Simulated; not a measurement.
# C₂H₇O₂Y: a spread of methods and bases

Aim: run C₂H₇O₂Y under a spread of inputs, and see what each costs and gives.

Computed with an electronic-structure code, Gaussian basis. Level: the settings change from run to run.

2 further runs of the same task are left out: 2 for a known fault of the program.

## (1) The geometry

The structure was relaxed beforehand with PBE0-D4 in a triple-zeta def2 set. Y takes a core potential in def2 sets; no spin-orbit term is included.

SMILES `C[O][Y]([CH3])[OH]`, 12 atoms, charge 0, spin multiplicity 1.

Atoms are counted from 1 here; the program's logs count them from 0.

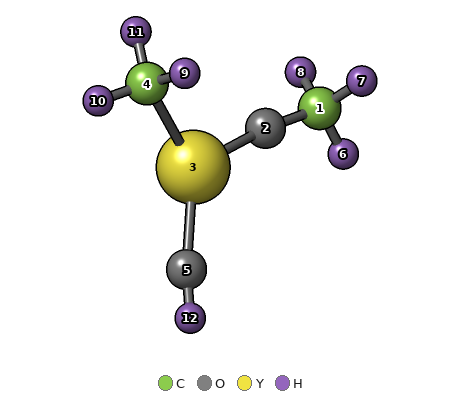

The structure; carbon green, oxygen grey, yttrium yellow, hydrogen purple; atoms are numbered from 1 in the order of the file.

As a file:

```mol
C2H7O2Y
  3D, bonds by distance, orders not assigned

 12 11  0  0  0  0  0  0  0  0999 V2000
   -1.9752    1.6767    0.6119 C   0  0
   -0.9980    0.8640    0.0602 O   0  0
    0.5579   -0.1373   -0.7453 Y   0  0
    1.0047   -2.2533    0.2467 C   0  0
    2.1051    0.7345   -1.7114 O   0  0
   -1.9377    2.6934    0.1980 H   0  0
   -1.8583    1.7568    1.7004 H   0  0
   -2.9791    1.2764    0.4192 H   0  0
    1.5270   -2.1344    1.2073 H   0  0
    1.6508   -2.8988   -0.3630 H   0  0
    0.0997   -2.8330    0.4733 H   0  0
    2.8031    1.2550   -2.0974 H   0  0
  1  2  8  0
  2  3  8  0
  3  4  8  0
  3  5  8  0
  1  6  8  0
  1  7  8  0
  1  8  8  0
  4  9  8  0
  4 10  8  0
  4 11  8  0
  5 12  8  0
M  END
```

## (2) HSE06/def2-SVPD

Set apart from the defaults: a point charge of -1.00 e beside it, D3(BJ) dispersion, the search for lower states set to full.

Contents of in.yaml:

```yaml
crystal:
  periodic: [false, false, false]
  atoms:
    - {symbol: C, position_ang: [-1.975213, 1.676728, 0.611950]}
    - {symbol: O, position_ang: [-0.997969, 0.864002, 0.060217]}
    - {symbol: Y, position_ang: [0.557899, -0.137262, -0.745349]}
    - {symbol: C, position_ang: [1.004652, -2.253286, 0.246714]}
    - {symbol: O, position_ang: [2.105116, 0.734464, -1.711420]}
    - {symbol: H, position_ang: [-1.937687, 2.693357, 0.197986]}
    - {symbol: H, position_ang: [-1.858296, 1.756758, 1.700408]}
    - {symbol: H, position_ang: [-2.979128, 1.276378, 0.419222]}
    - {symbol: H, position_ang: [1.526974, -2.134402, 1.207337]}
    - {symbol: H, position_ang: [1.650768, -2.898806, -0.362998]}
    - {symbol: H, position_ang: [0.099733, -2.832958, 0.473324]}
    - {symbol: H, position_ang: [2.803131, 1.255007, -2.097379]}
basis:
  gaussian: {orbitals: def2-SVPD, point_charges: [{charge: -1.00, position_ang: [6.379, 0.749, 0.367]}]}
hamiltonian: {xc: {name: HSE06}, dispersion: d3bj}
scf: {lower_state_search: full}
output: {forces: true}
```

The run is started by

```bash
dft run in.yaml --threads 4 --pin off --events-out ev --progress --plain --max-ram 10444MiB
```

Standard output, shortened:

```text
Functional definition: HSE06
  name "HSE06"
  cite "Heyd, Scuseria & Ernzerhof, J. Chem. Phys. 118, 8207 (2003) doi:10.1063/1.1564060"
  cite "Krukau, Vydrov, Izmaylov & Scuseria, J. Chem. Phys. 125, 224106 (2006) doi:10.1063/1.2404663"
  cite "Heyd & Scuseria, J. Chem. Phys. 120, 7274 (2004) doi:10.1063/1.1668634"
  cite "Ernzerhof & Perdew, J. Chem. Phys. 109, 3313 (1998) doi:10.1063/1.476928"
  cite "Perdew, Burke & Ernzerhof, Phys. Rev. Lett. 77, 3865 (1996) doi:10.1103/PhysRevLett.77.3865"
  parent pbe
[...]
  # The whole range is PBE's own exchange, as in plane waves. The composition of these papers is wPBEh.
[...]
1507 factors; their error is unknown
206 factors; integrals over basis functions are off by at most 3.6e-7 eV
[...]
mean field -7315.91298926 eV, -268.8548434512 hartree, gradient 7.3e-5 eV, S^2 0.000000; 4 other end points of the search recorded, 0 dependent functions left out
[...]
reference -7315.91305118 eV, -268.8548457269 hartree; 23, 23 occupied and 153, 153 virtual orbitals, 1507 factors
Total energy: -7316.05544876 eV, -268.8600787416 hartree
Atom 0 at    -1.975213     1.676728     0.611950 Å, force     0.404842    -0.311360    -0.207315 eV/Å
Atom 1 at    -0.997969     0.864002     0.060217 Å, force    -0.618431     0.332687     0.228482 eV/Å
Atom 2 at     0.557899    -0.137262    -0.745349 Å, force     0.913851    -0.082698    -0.063083 eV/Å
Atom 3 at     1.004652    -2.253286     0.246714 Å, force    -0.199642     0.160834    -0.133133 eV/Å
Atom 4 at     2.105116     0.734464    -1.711420 Å, force    -0.560549    -0.075175    -0.171511 eV/Å
Atom 5 at    -1.937687     2.693357     0.197986 Å, force     0.001937     0.255410    -0.086339 eV/Å
Atom 6 at    -1.858296     1.756758     1.700408 Å, force     0.019887     0.035577     0.262551 eV/Å
Atom 7 at    -2.979128     1.276378     0.419222 Å, force    -0.274484    -0.090731    -0.041606 eV/Å
Atom 8 at     1.526974    -2.134402     1.207337 Å, force     0.129084     0.065675     0.156412 eV/Å
Atom 9 at     1.650768    -2.898806    -0.362998 Å, force     0.160847    -0.122301    -0.125527 eV/Å
Atom 10 at     0.099733    -2.832958     0.473324 Å, force    -0.241519    -0.198283     0.071946 eV/Å
Atom 11 at     2.803131     1.255007    -2.097379 Å, force     0.282983    -0.002433     0.125403 eV/Å
Dipole moment:     0.084845     0.301659    -0.360315 e Å
```

Run time: 6.5 s. Hardware: 4 threads of INTEL XEON PLATINUM 8581C at 2.10GHz, shared host; peak memory 0.61 GiB.

Largest force 0.920 eV/Å, dipole 2.29 D.

## (3) PBEsol/def2-TZVP

This run has charge +1, multiplicity 2, restricted open-shell orbitals.

Changes to in.yaml since step 2:

```diff
@@ -16,5 +16,6 @@
 basis:
-  gaussian: {orbitals: def2-SVPD, point_charges: [{charge: -1.00, position_ang: [6.379, 0.749, 0.367]}]}
-hamiltonian: {xc: {name: HSE06}, dispersion: d3bj}
-scf: {lower_state_search: full}
+  gaussian: {orbitals: def2-TZVP}
+total_charge: 1
+magnetization: {spin_polarized: false, initial_magnetization: 1}
+hamiltonian: {xc: {name: PBEsol}}
 output: {forces: true}
```

Launched as before.

Standard output, shortened:

```text
Functional definition: PBEsol
  name "PBEsol"
  cite "Perdew et al., Phys. Rev. Lett. 100, 136406 (2008) doi:10.1103/PhysRevLett.100.136406"
  cite "Perdew, Burke & Ernzerhof, Phys. Rev. Lett. 77, 3865 (1996) doi:10.1103/PhysRevLett.77.3865"
  parent pbesol
[...]
1306 factors; their error is unknown
[...]
mean field -7289.80770143 eV, -267.8954918182 hartree, gradient 4.0e-6 eV, S^2 0.750000; 6 other end points of the search recorded, 0 dependent functions left out
[...]
reference -7289.80776843 eV, -267.8954942805 hartree; 23, 22 occupied and 183, 184 virtual orbitals, 1306 factors
Total energy: -7289.80776843 eV, -267.8954942805 hartree
Atom 0 at    -1.975213     1.676728     0.611950 Å, force    -0.226174    -0.347382     0.036793 eV/Å
Atom 1 at    -0.997969     0.864002     0.060217 Å, force     0.276226    -0.097839    -0.080549 eV/Å
Atom 2 at     0.557899    -0.137262    -0.745349 Å, force     0.502027     0.817673    -0.490981 eV/Å
Atom 3 at     1.004652    -2.253286     0.246714 Å, force     0.473792    -1.775319     0.777410 eV/Å
Atom 4 at     2.105116     0.734464    -1.711420 Å, force    -1.435436    -1.085743     0.983298 eV/Å
Atom 5 at    -1.937687     2.693357     0.197986 Å, force     0.111655     0.378022    -0.148608 eV/Å
Atom 6 at    -1.858296     1.756758     1.700408 Å, force     0.257353     0.121338     0.292333 eV/Å
Atom 7 at    -2.979128     1.276378     0.419222 Å, force    -0.198940    -0.100302    -0.226807 eV/Å
Atom 8 at     1.526974    -2.134402     1.207337 Å, force     0.142334     0.777934     0.161608 eV/Å
Atom 9 at     1.650768    -2.898806    -0.362998 Å, force     0.175934     0.318680    -0.636441 eV/Å
Atom 10 at     0.099733    -2.832958     0.473324 Å, force    -0.664919     0.383162    -0.254894 eV/Å
Atom 11 at     2.803131     1.255007    -2.097379 Å, force     0.586146     0.609776    -0.413162 eV/Å
Dipole moment:    -0.127071    -0.327069     0.067402 e Å
```

Wall time 10 s (4 threads of INTEL XEON PLATINUM 8581C at 2.10GHz, shared host).

Largest force 2.051 eV/Å.

## (4) CAM-B3LYP/def2-TZVP

This run has D3(BJ) with three-body dispersion, relativity set to scalar, the search for lower states set to full.

Changes to in.yaml since step 3:

```diff
@@ -17,5 +17,4 @@
   gaussian: {orbitals: def2-TZVP}
-total_charge: 1
-magnetization: {spin_polarized: false, initial_magnetization: 1}
-hamiltonian: {xc: {name: PBEsol}}
+hamiltonian: {xc: {name: CAM-B3LYP}, dispersion: d3bjatm, pseudopotentials: {relativity: scalar}}
+scf: {lower_state_search: full}
 output: {forces: true}
```

The command is unchanged.

Standard output, shortened:

```text
Functional definition: CAM-B3LYP
  name "CAM-B3LYP"
  cite "Yanai, Tew & Handy, Chem. Phys. Lett. 393, 51 (2004) doi:10.1016/j.cplett.2004.06.011"
  cite "Iikura, Tsuneda, Yanai & Hirao, J. Chem. Phys. 115, 3540 (2001) doi:10.1063/1.1383587"
  cite "Becke, Phys. Rev. A 38, 3098 (1988) doi:10.1103/PhysRevA.38.3098"
  cite "Lee, Yang & Parr, Phys. Rev. B 37, 785 (1988) doi:10.1103/PhysRevB.37.785"
  cite "Vosko, Wilk & Nusair, Can. J. Phys. 58, 1200 (1980) doi:10.1139/p80-159"
[...]
  # Exact exchange under (alpha + beta erf(omega r))/r, Becke's under what is left of 1/r.
[...]
1337 factors; their error is unknown
405 factors; integrals over basis functions are off by at most 2.2e-5 eV
[...]
mean field -7330.77851720 eV, -269.4011415269 hartree, gradient 1.6e-5 eV, S^2 0.000000; 3 other end points of the search recorded, 0 dependent functions left out
[...]
Atom 2 at     0.557899    -0.137262    -0.745349 Å, force    -0.031437    -0.080938     0.014043 eV/Å
Atom 3 at     1.004652    -2.253286     0.246714 Å, force     0.035101    -0.172624     0.076352 eV/Å
Atom 4 at     2.105116     0.734464    -1.711420 Å, force     0.076455     0.064215    -0.060763 eV/Å
Atom 5 at    -1.937687     2.693357     0.197986 Å, force     0.009451    -0.082997     0.023039 eV/Å
Atom 6 at    -1.858296     1.756758     1.700408 Å, force     0.002473    -0.013319    -0.084551 eV/Å
Atom 7 at    -2.979128     1.276378     0.419222 Å, force     0.082134     0.023145     0.007905 eV/Å
Atom 8 at     1.526974    -2.134402     1.207337 Å, force    -0.038960    -0.004041    -0.072514 eV/Å
Atom 9 at     1.650768    -2.898806    -0.362998 Å, force    -0.050190     0.043478     0.047009 eV/Å
Atom 10 at     0.099733    -2.832958     0.473324 Å, force     0.069327     0.039547    -0.018090 eV/Å
Atom 11 at     2.803131     1.255007    -2.097379 Å, force     0.054940     0.025356    -0.032650 eV/Å
Dipole moment:    -0.163646     0.315334    -0.381608 e Å
```

Wall time 6 s (4 threads of INTEL XEON PLATINUM 8581C at 2.10GHz, shared host); peak memory 0.65 GiB.

Largest force 0.283 eV/Å, dipole 2.50 D.

## (5) HF/def2-SVPD

Set apart from the defaults: multiplicity 3, a grid of angular degree 47, high accuracy.

Changes to in.yaml since step 4:

```diff
@@ -16,5 +16,6 @@
 basis:
-  gaussian: {orbitals: def2-TZVP}
-hamiltonian: {xc: {name: CAM-B3LYP}, dispersion: d3bjatm, pseudopotentials: {relativity: scalar}}
-scf: {lower_state_search: full}
+  gaussian: {orbitals: def2-SVPD, final_grid: {core_spheres: 20, valence_spheres: 16, degree: 47}}
+magnetization: {spin_polarized: true, initial_magnetization: 2}
+hamiltonian: {xc: {name: HF}}
+accuracy: high
 output: {forces: true}
```

Launched as before.

Standard output, shortened:

```text
Functional definition: HF
  name "HF"
  cite "Fock, Z. Phys. 61, 126 (1930) doi:10.1007/BF01340294"
  parent pbe
[...]
3527 factors; integrals over basis functions are off by at most 3.4e-9 eV
[...]
mean field -7272.53761474 eV, -267.2608278388 hartree, gradient 2.6e-8 eV, S^2 2.009312; 0 other end points of the search recorded, 0 dependent functions left out
[...]
reference -7272.53761474 eV, -267.2608278388 hartree; 24, 22 occupied and 152, 154 virtual orbitals, 3527 factors
Total energy: -7272.53761474 eV, -267.2608278388 hartree
Atom 0 at    -1.975213     1.676728     0.611950 Å, force     0.192861    -0.232496    -0.177573 eV/Å
Atom 1 at    -0.997969     0.864002     0.060217 Å, force    -0.679323     0.577435     0.625812 eV/Å
Atom 2 at     0.557899    -0.137262    -0.745349 Å, force    -0.682328     1.406627    -1.267337 eV/Å
Atom 3 at     1.004652    -2.253286     0.246714 Å, force     1.204167    -5.224780     2.651420 eV/Å
Atom 4 at     2.105116     0.734464    -1.711420 Å, force     1.322474     0.773374    -0.469337 eV/Å
Atom 5 at    -1.937687     2.693357     0.197986 Å, force     0.016361    -0.135649     0.036987 eV/Å
Atom 6 at    -1.858296     1.756758     1.700408 Å, force     0.009925     0.009235    -0.082993 eV/Å
Atom 7 at    -2.979128     1.276378     0.419222 Å, force     0.115782     0.043146    -0.006750 eV/Å
Atom 8 at     1.526974    -2.134402     1.207337 Å, force    -0.068652     1.302095    -0.237550 eV/Å
Atom 9 at     1.650768    -2.898806    -0.362998 Å, force    -0.189144     0.999766    -0.786920 eV/Å
Atom 10 at     0.099733    -2.832958     0.473324 Å, force    -0.481685     1.016889    -0.631070 eV/Å
Atom 11 at     2.803131     1.255007    -2.097379 Å, force    -0.760438    -0.535641     0.345310 eV/Å
Dipole moment:     0.487997    -0.658993     0.820621 e Å
```

Wall time 15 s (4 threads of INTEL XEON PLATINUM 8581C at 2.10GHz, shared host); peak memory 1 GiB.

Largest force 5.982 eV/Å, dipole 5.57 D, ⟨S²⟩ 2.009.

## (6) CAM-B3LYP/def2-mTZVPP

This run has multiplicity 3, D3(BJ) with three-body dispersion.

Changes to in.yaml since step 5:

```diff
@@ -16,6 +16,4 @@
 basis:
-  gaussian: {orbitals: def2-SVPD, final_grid: {core_spheres: 20, valence_spheres: 16, degree: 47}}
+  gaussian: {orbitals: def2-mTZVPP}
 magnetization: {spin_polarized: true, initial_magnetization: 2}
-hamiltonian: {xc: {name: HF}}
-accuracy: high
-output: {forces: true}
+hamiltonian: {xc: {name: CAM-B3LYP}, dispersion: d3bjatm}
```

Same command.

Standard output, shortened:

```text
Functional definition: CAM-B3LYP
  name "CAM-B3LYP"
  cite "Yanai, Tew & Handy, Chem. Phys. Lett. 393, 51 (2004) doi:10.1016/j.cplett.2004.06.011"
  cite "Iikura, Tsuneda, Yanai & Hirao, J. Chem. Phys. 115, 3540 (2001) doi:10.1063/1.1383587"
  cite "Becke, Phys. Rev. A 38, 3098 (1988) doi:10.1103/PhysRevA.38.3098"
  cite "Lee, Yang & Parr, Phys. Rev. B 37, 785 (1988) doi:10.1103/PhysRevB.37.785"
  cite "Vosko, Wilk & Nusair, Can. J. Phys. 58, 1200 (1980) doi:10.1139/p80-159"
[...]
  # Exact exchange under (alpha + beta erf(omega r))/r, Becke's under what is left of 1/r.
[...]
1443 factors; their error is unknown
448 factors; integrals over basis functions are off by at most 2.6e-5 eV
[...]
mean field -7323.34357597 eV, -269.1279124763 hartree, gradient 3.4e-5 eV, S^2 2.003471; 4 other end points of the search recorded, 0 dependent functions left out
reference -7323.34374846 eV, -269.1279188153 hartree; 24, 22 occupied and 130, 132 virtual orbitals, 1443 factors
Total energy: -7323.51113365 eV, -269.1340701074 hartree
```

Wall time 4.1 s (4 threads of INTEL XEON PLATINUM 8581C at 2.10GHz, shared host); peak memory 0.6 GiB.

⟨S²⟩ 2.003.

## (7) B2PLYP/cc-pVTZ-DK

This run has multiplicity 3, a grid of angular degree 23.

Changes to in.yaml since step 6:

```diff
@@ -16,4 +16,4 @@
 basis:
-  gaussian: {orbitals: def2-mTZVPP}
+  gaussian: {orbitals: cc-pVTZ-DK, final_grid: {core_spheres: 8, valence_spheres: 7, degree: 23}}
 magnetization: {spin_polarized: true, initial_magnetization: 2}
-hamiltonian: {xc: {name: CAM-B3LYP}, dispersion: d3bjatm}
+hamiltonian: {xc: {name: B2PLYP}}
```

Same command.

Standard output, shortened:

```text
Functional definition: B2PLYP
  name "B2PLYP"
  cite "Grimme, J. Chem. Phys. 124, 034108 (2006) doi:10.1063/1.2148954"
  cite "Becke, Phys. Rev. A 38, 3098 (1988) doi:10.1103/PhysRevA.38.3098"
  cite "Lee, Yang & Parr, Phys. Rev. B 37, 785 (1988) doi:10.1103/PhysRevB.37.785"
[...]
1750 factors; integrals over basis functions are off by at most 1.3e-3 eV
[...]
mean field -98371.60753563 eV, -3615.0898982641 hartree, gradient 7.5e-6 eV, S^2 2.004927; 4 other end points of the search recorded, 0 dependent functions left out
18 core orbitals not correlated: weight in the atoms' cores, before any rotation towards them, 1.000 or more for the frozen orbitals, at most 0.000 for the correlated occupied ones
reference -98371.60775464 eV, -3615.0899063125 hartree; 20, 18 occupied and 257, 259 virtual orbitals, 1750 factors
second order -35.91733504 eV of doubles, -0.00000000 eV of singles
Total energy: -98381.30543510 eV, -3615.4462894961 hartree
Relativity: scalar
```

Run time: 21 s. Hardware: 4 threads of INTEL XEON PLATINUM 8581C at 2.10GHz, shared host; peak memory 1.4 GiB.

⟨S²⟩ 2.005.

## (8) wB97M-V/ANO-RCC-VTZP

Set apart from the defaults: the search for lower states set to light.

Changes to in.yaml since step 7:

```diff
@@ -16,4 +16,5 @@
 basis:
-  gaussian: {orbitals: cc-pVTZ-DK, final_grid: {core_spheres: 8, valence_spheres: 7, degree: 23}}
-magnetization: {spin_polarized: true, initial_magnetization: 2}
-hamiltonian: {xc: {name: B2PLYP}}
+  gaussian: {orbitals: ANO-RCC-VTZP}
+hamiltonian: {xc: {name: wB97M-V}}
+scf: {lower_state_search: light}
+output: {forces: true}
```

The command is unchanged.

Standard output, shortened:

```text
Functional definition: wB97M-V
  name "wB97M-V"
  cite "Mardirossian & Head-Gordon, J. Chem. Phys. 144, 214110 (2016) doi:10.1063/1.4952647"
  cite "Becke, J. Chem. Phys. 107, 8554 (1997) doi:10.1063/1.475007"
  cite "Vydrov & Van Voorhis, J. Chem. Phys. 133, 244103 (2010) doi:10.1063/1.3521275"
  # Of w^i u^j: cxij and so on, Table III.
[...]
  gx(w, u) = 1 - cx + cx01*u + cx10*w
  gss(w, u) = css00 + css04*u^4 + css10*w + css20*w^2 + css43*w^4*u^3
  gos(w, u) = cos00 + cos10*w + (cos20 + cos21*u)*w^2 + (cos60 + cos61*u)*w^6
[...]
      + integral(e_c_pw_mod_opposite_spin*gos(b97_w_opposite, b97_u_opposite)) + vv10(b, c)
1950 factors; their error is unknown
512 factors; integrals over basis functions are off by at most 8.1e-6 eV
[...]
Atom 2 at     0.557899    -0.137262    -0.745349 Å, force    -0.028958    -0.013335     0.055009 eV/Å
Atom 3 at     1.004652    -2.253286     0.246714 Å, force     0.020447    -0.130759     0.045128 eV/Å
Atom 4 at     2.105116     0.734464    -1.711420 Å, force     0.049440     0.064073    -0.049106 eV/Å
Atom 5 at    -1.937687     2.693357     0.197986 Å, force     0.003207    -0.121360     0.043475 eV/Å
Atom 6 at    -1.858296     1.756758     1.700408 Å, force    -0.005869    -0.012226    -0.126079 eV/Å
Atom 7 at    -2.979128     1.276378     0.419222 Å, force     0.117704     0.043590     0.017853 eV/Å
Atom 8 at     1.526974    -2.134402     1.207337 Å, force    -0.043947    -0.012262    -0.080942 eV/Å
Atom 9 at     1.650768    -2.898806    -0.362998 Å, force    -0.059248     0.038612     0.063350 eV/Å
Atom 10 at     0.099733    -2.832958     0.473324 Å, force     0.087678     0.033843    -0.017138 eV/Å
Atom 11 at     2.803131     1.255007    -2.097379 Å, force    -0.000471    -0.013318    -0.004670 eV/Å
Dipole moment:    -0.172054     0.290073    -0.375724 e Å
```

Wall time 28 s (4 threads of INTEL XEON PLATINUM 8581C at 2.10GHz, shared host); peak memory 1.9 GiB.

Largest force 0.479 eV/Å, dipole 2.43 D.

## (9) The runs in one table

```tsv
level	charge	multiplicity	geometry	functions	energy (eV)	time
HSE06/def2-SVPD	0	1	relaxed, point charge	176	-7316.055	6.5 s
PBEsol/def2-TZVP	1	2	relaxed	206	-7289.808	10 s
CAM-B3LYP/def2-TZVP	0	1	relaxed	206	-7330.946	6 s
HF/def2-SVPD	0	3	relaxed	176	-7272.538	15 s
CAM-B3LYP/def2-mTZVPP	0	3	relaxed	154	-7323.511	4.1 s
B2PLYP/cc-pVTZ-DK	0	3	relaxed	295	-98381.305	21 s
wB97M-V/ANO-RCC-VTZP	0	1	relaxed	286	-98391.915	28 s
```

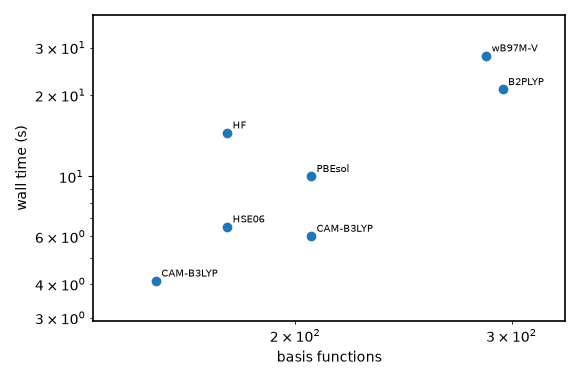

Wall time against the number of basis functions (shared host).

## (10) Outcome

| quantity | value |
| --- | --- |
| runs | 7 |
| quickest | CAM-B3LYP/def2-mTZVPP, 4.1 s |
| slowest | wB97M-V/ANO-RCC-VTZP, 28 s |
| spread of total energies, same state and geometry | 91061.0 eV |
| dipole, same state and geometry | 2.43 to 2.50 D |

wB97M-V/ANO-RCC-VTZP took 7 times as long as CAM-B3LYP/def2-mTZVPP. The jobs differ in tasks and options as well as level. The totals spread over 91061 eV; they can't be compared across methods or bases. At the PBE0-D4/def2-TZVP geometry and in the same state, runs without warnings or point charges leave forces up to 0.48 eV/Å (wB97M-V/ANO-RCC-VTZP).

Hardware for the timed runs behind this: 4 threads of Intel Xeon Platinum 8581C. The machines were shared, and the program was a development build.
